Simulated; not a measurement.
# From density of states to photoemission: PbBiIO₂

PbBiIO₂, tetragonal, space group I4mm (No. 107); a = 4.073 Å and c = 13.883 Å. An LDA calculation by the program (a plane-wave cutoff of 420 eV and 10 × 10 × 10 k-points); the density of states was taken on 14 × 14 × 14 k-points. Each shell's density of states is weighted with its atomic cross section and its angular factor (linearly polarised light, analyser at 30°) and broadened (Gaussian of 0.15 eV, Lorentzian of 0.1 eV growing by 0.05 eV per eV of depth).

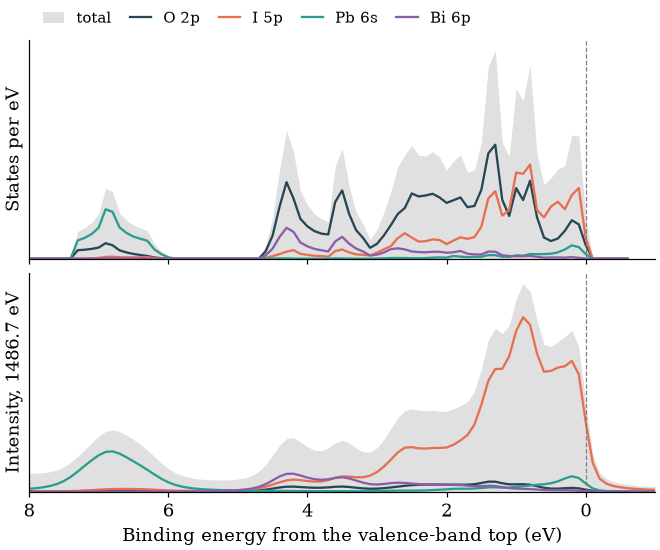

Of the filled states in the plot 47 % are O 2p, but they give 6 % of the intensity that these states yield at 1486.7 eV, since their cross section per electron is small. In the plot the spectrum peaks at 0.2 eV (I 5p, 81 %), 0.9 eV (I 5p, 84 %), 1.3 eV (I 5p, 75 %), 3.5 eV (a mix, I 5p first with 30 %), 4.2 eV (a mix, Bi 6p first with 34 %) and 6.8 eV (Pb 6s, 66 %). Other strong lines lie outside the plot: I 5s at 11.3 eV, Pb 5d at 15.2 eV and Bi 5d at 22.1 eV. Measured levels of such inner shells lie deeper. Spin–orbit coupling, left out here, splits the Pb 5d and Bi 5d lines. With the lifetime broadening chosen here, their tails reach into the plot and count in the shares. Deeper filled states (mostly Bi 6s, near 9.6 eV and mostly O 2s, near 17.0 eV) aren't shown.

The levels are Kohn–Sham ones, so measured peaks can lie elsewhere, and satellites and background are missing. Spin–orbit coupling is left out. It splits the 6p states of Bi and Pb by over 1 eV, so the real states there look different. The structure is taken as given: this run doesn't tell whether it is the form that the compound takes at room conditions.

Cost of the run (SCF, fields at the nuclei and DOS, LDA, BiPbIO2, 5 atoms, k-mesh 10×10×10, cutoff 420 eV, dense mesh 14×14×14): 81 s of wall time on 2 threads of Arm Neoverse V2, shared host.
